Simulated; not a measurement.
# LiHF2: shifting one sublattice

The task, for LiHF2: map the energy as every F atom is pushed off its site.

Method: DFT PBEsol, scalar-relativistic, plane waves, PAW.

## (1) The structure to begin with

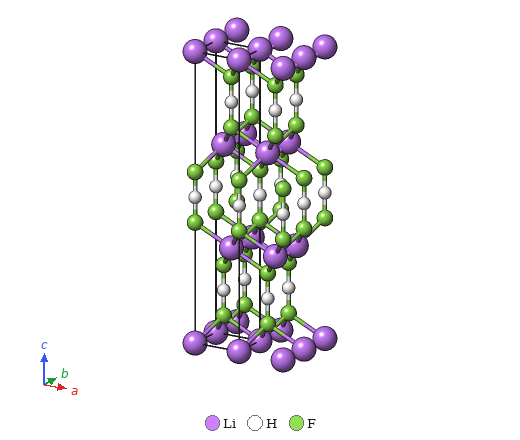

Start, viewed slightly off an axis; lithium purple, hydrogen white, fluorine green. 2×2×1 cells are drawn. Atoms on the faces are drawn again on the opposite ones. The cell drawn here is the conventional one.

As a file:

```
Li H F
1.0
     1.46698    0.84696    4.36669
    -1.46698    0.84696    4.36669
     0.00000   -1.69393    4.36669
Li H F
1 1 2
Direct
  0.00000 0.00000 0.00000
  0.50000 0.50000 0.50000
  0.41330 0.41330 0.41330
  0.58670 0.58670 0.58670
```

It goes back to an entry of the Materials Project, which need not be the stable form.

No relaxation comes first: the listed cell is the starting point.

## (2) The reference: the undisturbed cell on the scan's mesh

Contents of input.yaml:

```yaml
crystal:
  lattice:
    - [1.4669835874, 0.8469633691, 4.3666887241]
    - [-1.4669835874, 0.8469633691, 4.3666887241]
    - [0.0, -1.6939267382, 4.3666887241]
  atoms:
    - { symbol: Li, position: [0.0, 0.0, 0.0] }
    - { symbol: H, position: [0.5, 0.5, 0.5] }
    - { symbol: F, position: [0.41330188, 0.41330188, 0.41330188] }
    - { symbol: F, position: [0.58669812, 0.58669812, 0.58669812] }
basis:
  ecutwfc: 420
kpoints:
  mp_grid: { grid: [9, 9, 9] }
hamiltonian:
  xc: pbesol
scf:
  occupations: { method: gaussian, width: 0.05 }
output:
  forces: true
  stress: true
  eigenvalues: true
```

The program printed, shortened:

```text
Warning: RAYON_NUM_THREADS=1 ignored (pool sized by the plan → 1); use --threads N
[...]
Pseudopotentials: kind: paw
Pseudopotential: Li, paw, valence charge 3, recommended cutoff 420 eV (normal), Li.paw
Pseudopotential: H, paw, valence charge 1, recommended cutoff 420 eV (normal), H.paw
Pseudopotential: F, paw, valence charge 7, recommended cutoff 420 eV (normal), F.paw
Functional definition: PBEsol
[...]
Crystal: 4 atoms, lattice volume = 32.553 Å³
Basis set: ecut = 420 eV, 645 PW (Γ), FFT grids on a1−a3, a2−a3, a3, exchange–correlation on 40×40×64 points (8 copies of the dense FFT grid, shifted against one another)
Bands: 13, of which v1, the nominal top of the filled ones, is band 9 counted from 1 (8 counted from 0)
Symmetry: 12 space group operations
Space group: R-3m (ITA 166), of the structure as read, at distance tolerance 3.2e-5 Å
k-points: 85 of 729
[...]
SCF iter   1: F=—  HF=-1823.355269 eV  |F-HF|=—  |Δ(HF+E_count)|=         —  Δρ=1.23e-2  dr2=2.88e-2  ethr=1.77e-3  ⟨swp⟩=5.4  Hψ=5817  notcnv=0
[...]
SCF iter   6: F=-1823.346813 eV  HF=-1823.346813 eV  |F-HF|=7.44e-10  |Δ(HF+E_count)|=   6.96e-7  Δρ=2.70e-6  dr2=1.96e-9  ethr=5.56e-10  ⟨swp⟩=5.1  Hψ=4831  notcnv=0
[...]
SCF converged after 6 iterations
Free energy (F): -1823.346813 eV
[...]
E sigma→0 (E₀):  -1823.346813 eV
Fermi energy:    3.322135 eV
[...]
--- Forces (eV/Å), atoms counted from 1 ---
  atom   1  Li    -0.00000000     0.00000000     0.00000000
  atom   2  H      0.00000000    -0.00000000    -0.00000000
  atom   3  F      0.00000000     0.00000000    -0.07290465
  atom   4  F     -0.00000000    -0.00000000     0.07290465
[...]
--- Stress (GPa, compression-positive) ---
        1.985726       0.000000       0.000000
        0.000000       1.985726      -0.000000
        0.000000      -0.000000       2.478973
  P = ⅓ Tr σ = 2.1501 GPa (21.501 kbar)
--- Band table (eV; the first three rows and the last of 85) ---
  k-point 0: bands = ["-40.6543", "-21.8519", "-20.3594", "-6.6266", "-1.2332", "-1.2332", "-1.1105", "-1.0311", "-1.0311", "7.4732", "12.2317", "16.2406", "17.7529"]
[...]
```

Run time: 2.1 s. Hardware: 1 thread of an Arm CPU, shared host; peak memory 0.3 GiB.

The reference gives a free energy of -1823.3468 eV, pressure 2.15 GPa, largest force 0.073 eV/Å and gap on the mesh 8.30 eV.

## (3) The scan: shifting one sublattice

Every F atom is moved by x along the Cartesian unit vector (0.707, 0.707, 0.000); the cell and all other atoms stay fixed. Forces below are components along that vector, summed over the moved atoms.

## (4) x = -0.100 Å

Edit input.yaml of step 2 so:

```diff
@@ -8,4 +8,4 @@
     - { symbol: H, position: [0.5, 0.5, 0.5] }
-    - { symbol: F, position: [0.41330188, 0.41330188, 0.41330188] }
-    - { symbol: F, position: [0.58669812, 0.58669812, 0.58669812] }
+    - { symbol: F, position: [0.3752866261, 0.4234880366, 0.4411309773] }
+    - { symbol: F, position: [0.5486828661, 0.5968842766, 0.6145272173] }
 basis:
```

The program printed, shortened:

```text
Warning: RAYON_NUM_THREADS=1 ignored (pool sized by the plan → 1); use --threads N
[...]
Pseudopotentials: kind: paw
Pseudopotential: Li, paw, valence charge 3, recommended cutoff 420 eV (normal), Li.paw
Pseudopotential: H, paw, valence charge 1, recommended cutoff 420 eV (normal), H.paw
Pseudopotential: F, paw, valence charge 7, recommended cutoff 420 eV (normal), F.paw
Functional definition: PBEsol
[...]
Crystal: 4 atoms, lattice volume = 32.553 Å³
Basis set: ecut = 420 eV, 645 PW (Γ), FFT grids on a1−a3, a2−a3, a3, exchange–correlation on 40×40×64 points (8 copies of the dense FFT grid, shifted against one another)
Bands: 13, of which v1, the nominal top of the filled ones, is band 9 counted from 1 (8 counted from 0)
Symmetry: 1 space group operations
Space group: P1 (ITA 1), of the structure as read, at distance tolerance 3.2e-5 Å
k-points: 365 of 729 (time reversal used)
[...]
SCF iter   6: F=-1823.312890 eV  HF=-1823.312890 eV  |F-HF|=3.26e-9  |Δ(HF+E_count)|=   7.51e-7  Δρ=5.79e-6  dr2=7.06e-9  ethr=5.56e-10  ⟨swp⟩=5.2  Hψ=20917  notcnv=0
[...]
SCF converged after 6 iterations
Free energy (F): -1823.312890 eV
[...]
E sigma→0 (E₀):  -1823.312890 eV
Fermi energy:    3.310442 eV
[...]
--- Forces (eV/Å), atoms counted from 1 ---
  atom   1  Li    -0.16028458    -0.16025537     0.00453906
  atom   2  H     -0.32348327    -0.32348452    -0.00062942
  atom   3  F      0.21497405     0.24186505     0.00843497
  atom   4  F      0.26879247     0.24187337    -0.01230092
[...]
--- Stress (GPa, compression-positive) ---
        2.067132      -0.038206      -0.237474
       -0.038205       2.063913      -0.000739
       -0.237474      -0.000741       2.118707
  P = ⅓ Tr σ = 2.0833 GPa (20.833 kbar)
--- Band table (eV; the first three rows and the last of 365) ---
  k-point 0: bands = ["-40.6455", "-21.8311", "-20.3524", "-6.5980", "-1.2584", "-1.2408", "-1.1900", "-1.0208", "-0.9162", "7.4378", "12.2383", "16.1314", "17.6751"]
[...]
```

Run time: 14 s. Hardware: 1 thread of an Arm CPU, shared host; peak memory 0.44 GiB.

## (5) At x = 0.075 Å

Edit input.yaml of step 4 so:

```diff
@@ -8,4 +8,4 @@
     - { symbol: H, position: [0.5, 0.5, 0.5] }
-    - { symbol: F, position: [0.3752866261, 0.4234880366, 0.4411309773] }
-    - { symbol: F, position: [0.5486828661, 0.5968842766, 0.6145272173] }
+    - { symbol: F, position: [0.4418133204, 0.4056622626, 0.392430057] }
+    - { symbol: F, position: [0.6152095604, 0.5790585026, 0.565826297] }
 basis:
```

The program printed, shortened:

```text
Warning: RAYON_NUM_THREADS=1 ignored (pool sized by the plan → 1); use --threads N
[...]
Pseudopotentials: kind: paw
Pseudopotential: Li, paw, valence charge 3, recommended cutoff 420 eV (normal), Li.paw
Pseudopotential: H, paw, valence charge 1, recommended cutoff 420 eV (normal), H.paw
Pseudopotential: F, paw, valence charge 7, recommended cutoff 420 eV (normal), F.paw
Functional definition: PBEsol
[...]
Crystal: 4 atoms, lattice volume = 32.553 Å³
Basis set: ecut = 420 eV, 645 PW (Γ), FFT grids on a1−a3, a2−a3, a3, exchange–correlation on 40×40×64 points (8 copies of the dense FFT grid, shifted against one another)
Bands: 13, of which v1, the nominal top of the filled ones, is band 9 counted from 1 (8 counted from 0)
Symmetry: 1 space group operations
Space group: P1 (ITA 1), of the structure as read, at distance tolerance 3.2e-5 Å
k-points: 365 of 729 (time reversal used)
[...]
SCF iter   6: F=-1823.327801 eV  HF=-1823.327801 eV  |F-HF|=6.95e-10  |Δ(HF+E_count)|=   7.21e-7  Δρ=3.09e-6  dr2=2.25e-9  ethr=5.56e-10  ⟨swp⟩=5.1  Hψ=20780  notcnv=0
[...]
SCF converged after 6 iterations
Free energy (F): -1823.327801 eV
[...]
E sigma→0 (E₀):  -1823.327801 eV
Fermi energy:    3.315561 eV
[...]
--- Forces (eV/Å), atoms counted from 1 ---
  atom   1  Li     0.11915139     0.11914577    -0.00190672
  atom   2  H      0.24105408     0.24105436     0.00027946
  atom   3  F     -0.19522254    -0.18010091    -0.02497207
  atom   4  F     -0.16498245    -0.18009827     0.02658783
[...]
--- Stress (GPa, compression-positive) ---
        2.031537      -0.020955      -0.133000
       -0.020955       2.030517      -0.000237
       -0.133000      -0.000238       2.271966
  P = ⅓ Tr σ = 2.1113 GPa (21.113 kbar)
--- Band table (eV; the first three rows and the last of 365) ---
  k-point 0: bands = ["-40.6493", "-21.8401", "-20.3554", "-6.6105", "-1.2434", "-1.2371", "-1.1737", "-1.0252", "-0.9524", "7.4533", "12.2355", "16.1799", "17.7042"]
[...]
```

It took 14 s on 1 thread of an Arm CPU, shared host; peak memory 0.44 GiB.

## (6) At x = -0.050 Å

Edit input.yaml of step 5 so:

```diff
@@ -8,4 +8,4 @@
     - { symbol: H, position: [0.5, 0.5, 0.5] }
-    - { symbol: F, position: [0.4418133204, 0.4056622626, 0.392430057] }
-    - { symbol: F, position: [0.6152095604, 0.5790585026, 0.565826297] }
+    - { symbol: F, position: [0.394294253, 0.4183949583, 0.4272164287] }
+    - { symbol: F, position: [0.567690493, 0.5917911983, 0.6006126687] }
 basis:
```

The program printed, shortened:

```text
Warning: RAYON_NUM_THREADS=1 ignored (pool sized by the plan → 1); use --threads N
[...]
Pseudopotentials: kind: paw
Pseudopotential: Li, paw, valence charge 3, recommended cutoff 420 eV (normal), Li.paw
Pseudopotential: H, paw, valence charge 1, recommended cutoff 420 eV (normal), H.paw
Pseudopotential: F, paw, valence charge 7, recommended cutoff 420 eV (normal), F.paw
Functional definition: PBEsol
[...]
Crystal: 4 atoms, lattice volume = 32.553 Å³
Basis set: ecut = 420 eV, 645 PW (Γ), FFT grids on a1−a3, a2−a3, a3, exchange–correlation on 40×40×64 points (8 copies of the dense FFT grid, shifted against one another)
Bands: 13, of which v1, the nominal top of the filled ones, is band 9 counted from 1 (8 counted from 0)
Symmetry: 1 space group operations
Space group: P1 (ITA 1), of the structure as read, at distance tolerance 3.2e-5 Å
k-points: 365 of 729 (time reversal used)
[...]
SCF iter   6: F=-1823.338386 eV  HF=-1823.338386 eV  |F-HF|=3.00e-10  |Δ(HF+E_count)|=   7.05e-7  Δρ=3.23e-6  dr2=2.55e-9  ethr=5.56e-10  ⟨swp⟩=5.1  Hψ=20811  notcnv=0
[...]
SCF converged after 6 iterations
Free energy (F): -1823.338386 eV
[...]
E sigma→0 (E₀):  -1823.338386 eV
Fermi energy:    3.319160 eV
[...]
--- Forces (eV/Å), atoms counted from 1 ---
  atom   1  Li    -0.07893035    -0.07893082     0.00055617
  atom   2  H     -0.15994221    -0.15994224    -0.00011315
  atom   3  F      0.11272114     0.11943520    -0.05209950
  atom   4  F      0.12615055     0.11943612     0.05164005
[...]
--- Stress (GPa, compression-positive) ---
        2.006093      -0.009144      -0.058925
       -0.009144       2.005891      -0.000051
       -0.058926      -0.000051       2.385566
  P = ⅓ Tr σ = 2.1325 GPa (21.325 kbar)
--- Band table (eV; the first three rows and the last of 365) ---
  k-point 0: bands = ["-40.6521", "-21.8466", "-20.3576", "-6.6194", "-1.2368", "-1.2347", "-1.1491", "-1.0284", "-0.9869", "7.4644", "12.2334", "16.2138", "17.7295"]
[...]
```

Wall time 14 s (1 thread of an Arm CPU, shared host); peak memory 0.44 GiB.

## (7) Point x = 0.025 Å

Edit input.yaml of step 6 so:

```diff
@@ -8,4 +8,4 @@
     - { symbol: H, position: [0.5, 0.5, 0.5] }
-    - { symbol: F, position: [0.394294253, 0.4183949583, 0.4272164287] }
-    - { symbol: F, position: [0.567690493, 0.5917911983, 0.6006126687] }
+    - { symbol: F, position: [0.4228056935, 0.4107553409, 0.4063446057] }
+    - { symbol: F, position: [0.5962019335, 0.5841515809, 0.5797408457] }
 basis:
```

The program printed, shortened:

```text
[...]
SCF converged after 6 iterations
Free energy (F): -1823.344710 eV
[...]
E sigma→0 (E₀):  -1823.344710 eV
Fermi energy:    3.321360 eV
[...]
--- Forces (eV/Å), atoms counted from 1 ---
  atom   1  Li     0.03931442     0.03931506    -0.00006890
  atom   2  H      0.07973912     0.07973911     0.00001712
  atom   3  F     -0.06120462    -0.05952761    -0.06760375
  atom   4  F     -0.05784854    -0.05952608     0.06766003
[...]
--- Stress (GPa, compression-positive) ---
        1.990826      -0.002259      -0.014704
       -0.002259       1.990799      -0.000012
       -0.014704      -0.000010       2.455415
  P = ⅓ Tr σ = 2.1457 GPa (21.457 kbar)
--- Band table (eV; the first three rows and the last of 365) ---
  k-point 0: bands = ["-40.6537", "-21.8506", "-20.3589", "-6.6248", "-1.2340", "-1.2335", "-1.1237", "-1.0304", "-1.0167", "7.4710", "12.2321", "16.2339", "17.7468"]
[...]
```

Wall time 14 s (1 thread of an Arm CPU, shared host); peak memory 0.44 GiB.

## (8) x = 0.087 Å

Edit input.yaml of step 7 so:

```diff
@@ -8,4 +8,4 @@
     - { symbol: H, position: [0.5, 0.5, 0.5] }
-    - { symbol: F, position: [0.4228056935, 0.4107553409, 0.4063446057] }
-    - { symbol: F, position: [0.5962019335, 0.5841515809, 0.5797408457] }
+    - { symbol: F, position: [0.4465652272, 0.404388993, 0.3889514198] }
+    - { symbol: F, position: [0.6199614672, 0.577785233, 0.5623476598] }
 basis:
```

The program printed, shortened:

```text
[...]
SCF converged after 6 iterations
Free energy (F): -1823.320891 eV
[...]
E sigma→0 (E₀):  -1823.320891 eV
Fermi energy:    3.313198 eV
[...]
--- Forces (eV/Å), atoms counted from 1 ---
  atom   1  Li     0.13958483     0.13957051    -0.00303998
  atom   2  H      0.28208046     0.28208109     0.00041053
  atom   3  F     -0.23142283    -0.21082791    -0.00764835
  atom   4  F     -0.19024151    -0.21082274     0.01023935
[...]
--- Stress (GPa, compression-positive) ---
        2.048073      -0.028856      -0.181396
       -0.028856       2.046173      -0.000437
       -0.181396      -0.000438       2.199976
  P = ⅓ Tr σ = 2.0981 GPa (20.981 kbar)
--- Band table (eV; the first three rows and the last of 365) ---
  k-point 0: bands = ["-40.6476", "-21.8359", "-20.3540", "-6.6047", "-1.2496", "-1.2388", "-1.1832", "-1.0231", "-0.9345", "7.4461", "12.2368", "16.1575", "17.6899"]
[...]
```

Wall time 14 s (1 thread of an Arm CPU, shared host); peak memory 0.44 GiB.

## (9) x = 0.062 Å

Edit input.yaml of step 8 so:

```diff
@@ -8,4 +8,4 @@
     - { symbol: H, position: [0.5, 0.5, 0.5] }
-    - { symbol: F, position: [0.4465652272, 0.404388993, 0.3889514198] }
-    - { symbol: F, position: [0.6199614672, 0.577785233, 0.5623476598] }
+    - { symbol: F, position: [0.4370614137, 0.4069355321, 0.3959086942] }
+    - { symbol: F, position: [0.6104576537, 0.5803317721, 0.5693049342] }
 basis:
```

The program printed, shortened:

```text
[...]
SCF converged after 6 iterations
Free energy (F): -1823.333630 eV
[...]
E sigma→0 (E₀):  -1823.333630 eV
Fermi energy:    3.317544 eV
[...]
--- Forces (eV/Å), atoms counted from 1 ---
  atom   1  Li     0.09894618     0.09894479    -0.00109942
  atom   2  H      0.20035795     0.20035804     0.00017332
  atom   3  F     -0.16014737    -0.14965170    -0.03963869
  atom   4  F     -0.13915619    -0.14965018     0.04056595
[...]
--- Stress (GPa, compression-positive) ---
        2.017547      -0.014405      -0.092202
       -0.014405       2.017054      -0.000117
       -0.092202      -0.000117       2.334017
  P = ⅓ Tr σ = 2.1229 GPa (21.229 kbar)
--- Band table (eV; the first three rows and the last of 365) ---
  k-point 0: bands = ["-40.6508", "-21.8437", "-20.3566", "-6.6154", "-1.2394", "-1.2357", "-1.1620", "-1.0269", "-0.9700", "7.4594", "12.2343", "16.1986", "17.7176"]
[...]
```

Run time: 14 s. Hardware: 1 thread of an Arm CPU, shared host; peak memory 0.44 GiB.

## (10) At x = 0.037 Å

Edit input.yaml of step 9 so:

```diff
@@ -8,4 +8,4 @@
     - { symbol: H, position: [0.5, 0.5, 0.5] }
-    - { symbol: F, position: [0.4370614137, 0.4069355321, 0.3959086942] }
-    - { symbol: F, position: [0.6104576537, 0.5803317721, 0.5693049342] }
+    - { symbol: F, position: [0.4275576002, 0.4094820713, 0.4028659685] }
+    - { symbol: F, position: [0.6009538402, 0.5828783113, 0.5762622085] }
 basis:
```

The program printed, shortened:

```text
Warning: RAYON_NUM_THREADS=1 ignored (pool sized by the plan → 1); use --threads N
[...]
Pseudopotentials: kind: paw
Pseudopotential: Li, paw, valence charge 3, recommended cutoff 420 eV (normal), Li.paw
Pseudopotential: H, paw, valence charge 1, recommended cutoff 420 eV (normal), H.paw
Pseudopotential: F, paw, valence charge 7, recommended cutoff 420 eV (normal), F.paw
Functional definition: PBEsol
[...]
Crystal: 4 atoms, lattice volume = 32.553 Å³
Basis set: ecut = 420 eV, 645 PW (Γ), FFT grids on a1−a3, a2−a3, a3, exchange–correlation on 40×40×64 points (8 copies of the dense FFT grid, shifted against one another)
Bands: 13, of which v1, the nominal top of the filled ones, is band 9 counted from 1 (8 counted from 0)
Symmetry: 1 space group operations
Space group: P1 (ITA 1), of the structure as read, at distance tolerance 3.2e-5 Å
k-points: 365 of 729 (time reversal used)
[...]
SCF iter   6: F=-1823.342077 eV  HF=-1823.342077 eV  |F-HF|=8.72e-10  |Δ(HF+E_count)|=   6.99e-7  Δρ=2.69e-6  dr2=1.89e-9  ethr=5.56e-10  ⟨swp⟩=5.1  Hψ=20800  notcnv=0
[...]
SCF converged after 6 iterations
Free energy (F): -1823.342077 eV
[...]
E sigma→0 (E₀):  -1823.342077 eV
Fermi energy:    3.320429 eV
[...]
--- Forces (eV/Å), atoms counted from 1 ---
  atom   1  Li     0.05906580     0.05906659    -0.00023622
  atom   2  H      0.11975416     0.11975416     0.00004203
  atom   3  F     -0.09318608    -0.08941064    -0.06095552
  atom   4  F     -0.08563354    -0.08940936     0.06115325
[...]
--- Stress (GPa, compression-positive) ---
        1.997191      -0.005107      -0.033110
       -0.005107       1.997115      -0.000023
       -0.033110      -0.000021       2.426160
  P = ⅓ Tr σ = 2.1402 GPa (21.402 kbar)
--- Band table (eV; the first three rows and the last of 365) ---
  k-point 0: bands = ["-40.6530", "-21.8489", "-20.3584", "-6.6226", "-1.2351", "-1.2340", "-1.1359", "-1.0296", "-1.0028", "7.4682", "12.2326", "16.2256", "17.7394"]
[...]
```

Run time: 14 s. Hardware: 1 thread of an Arm CPU, shared host; peak memory 0.44 GiB.

## (11) x = 0.013 Å

Edit input.yaml of step 10 so:

```diff
@@ -8,4 +8,4 @@
     - { symbol: H, position: [0.5, 0.5, 0.5] }
-    - { symbol: F, position: [0.4275576002, 0.4094820713, 0.4028659685] }
-    - { symbol: F, position: [0.6009538402, 0.5828783113, 0.5762622085] }
+    - { symbol: F, position: [0.4180537867, 0.4120286104, 0.4098232428] }
+    - { symbol: F, position: [0.5914500267, 0.5854248504, 0.5832194828] }
 basis:
```

The program printed, shortened:

```text
Warning: RAYON_NUM_THREADS=1 ignored (pool sized by the plan → 1); use --threads N
[...]
Pseudopotentials: kind: paw
Pseudopotential: Li, paw, valence charge 3, recommended cutoff 420 eV (normal), Li.paw
Pseudopotential: H, paw, valence charge 1, recommended cutoff 420 eV (normal), H.paw
Pseudopotential: F, paw, valence charge 7, recommended cutoff 420 eV (normal), F.paw
Functional definition: PBEsol
[...]
Crystal: 4 atoms, lattice volume = 32.553 Å³
Basis set: ecut = 420 eV, 645 PW (Γ), FFT grids on a1−a3, a2−a3, a3, exchange–correlation on 40×40×64 points (8 copies of the dense FFT grid, shifted against one another)
Bands: 13, of which v1, the nominal top of the filled ones, is band 9 counted from 1 (8 counted from 0)
Symmetry: 1 space group operations
Space group: P1 (ITA 1), of the structure as read, at distance tolerance 3.2e-5 Å
k-points: 365 of 729 (time reversal used)
[...]
SCF iter   6: F=-1823.346288 eV  HF=-1823.346288 eV  |F-HF|=2.64e-10  |Δ(HF+E_count)|=   6.91e-7  Δρ=3.23e-6  dr2=2.53e-9  ethr=5.56e-10  ⟨swp⟩=5.1  Hψ=20789  notcnv=0
[...]
SCF converged after 6 iterations
Free energy (F): -1823.346288 eV
[...]
E sigma→0 (E₀):  -1823.346288 eV
Fermi energy:    3.321939 eV
[...]
--- Forces (eV/Å), atoms counted from 1 ---
  atom   1  Li     0.01963840     0.01963870    -0.00001540
  atom   2  H      0.03984035     0.03984032    -0.00002291
  atom   3  F     -0.03015884    -0.02974043    -0.07157382
  atom   4  F     -0.02931959    -0.02973853     0.07159628
[...]
--- Stress (GPa, compression-positive) ---
        1.987008      -0.000562      -0.003675
       -0.000562       1.986987      -0.000011
       -0.003675      -0.000009       2.473074
  P = ⅓ Tr σ = 2.1490 GPa (21.490 kbar)
--- Band table (eV; the first three rows and the last of 365) ---
  k-point 0: bands = ["-40.6541", "-21.8516", "-20.3593", "-6.6261", "-1.2334", "-1.2333", "-1.1142", "-1.0309", "-1.0271", "7.4726", "12.2318", "16.2389", "17.7514"]
[...]
```

It took 14 s on 1 thread of an Arm CPU, shared host; peak memory 0.44 GiB.

## (12) Results of the scan

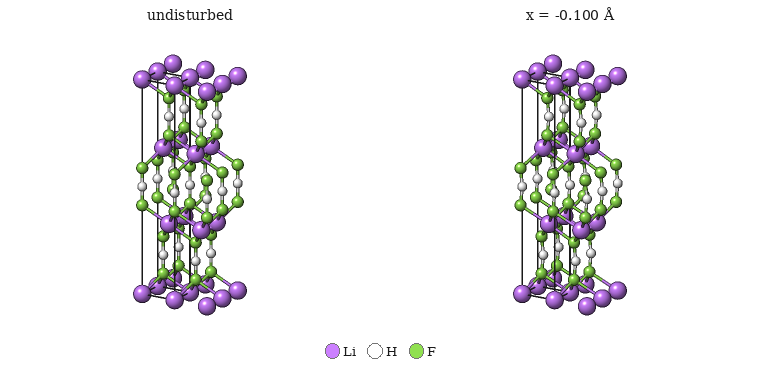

The undisturbed cell and the costliest point of the scan, at one scale, with neighbouring cells.

The scan, with free energies counted from the undisturbed cell:

```tsv
x (Å)	ΔE (meV/cell)	force on the moved atoms (eV/Å)	pressure (GPa)	gap on the mesh (eV)
-0.100	33.9	0.684	2.1	8.25
-0.050	8.4	0.338	2.1	8.29
0.000	0.0	0.000	2.2	8.30
0.013	0.5	-0.084	2.1	8.30
0.025	2.1	-0.168	2.1	8.30
0.037	4.7	-0.253	2.1	8.30
0.062	13.2	-0.423	2.1	8.28
0.075	19.0	-0.509	2.1	8.28
0.087	25.9	-0.596	2.1	8.27
```

Not run, since symmetry makes them alike: 0.100 repeats -0.100, -0.075 repeats 0.075, 0.050 repeats -0.050, -0.025 repeats 0.025. Energy, pressure and gap are the same there.

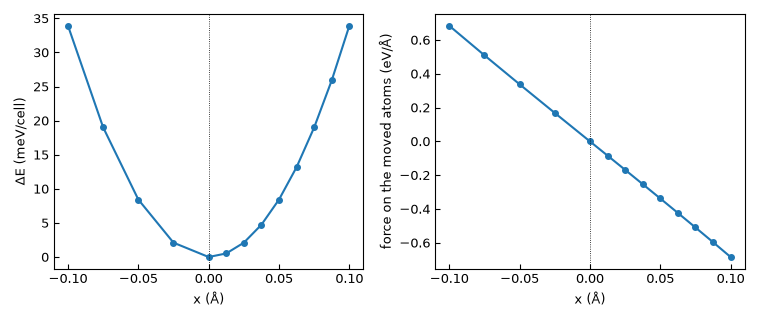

ΔE and force on the moved atoms along the scan; points alike by symmetry are filled in.

## (13) Outcome

| quantity | value |
| --- | --- |
| force constant along x, from the points at -0.050, 0 and 0.013 Å | 6.73 eV/Å² for the 2 moved atoms together |

What this shows: Near the site the force constant is 6.73 eV/Å² for the 2 atoms together, 3.37 on average. The undisturbed cell stays the lowest of the sampled points. The gap on the mesh stays between 8.25 and 8.30 eV.
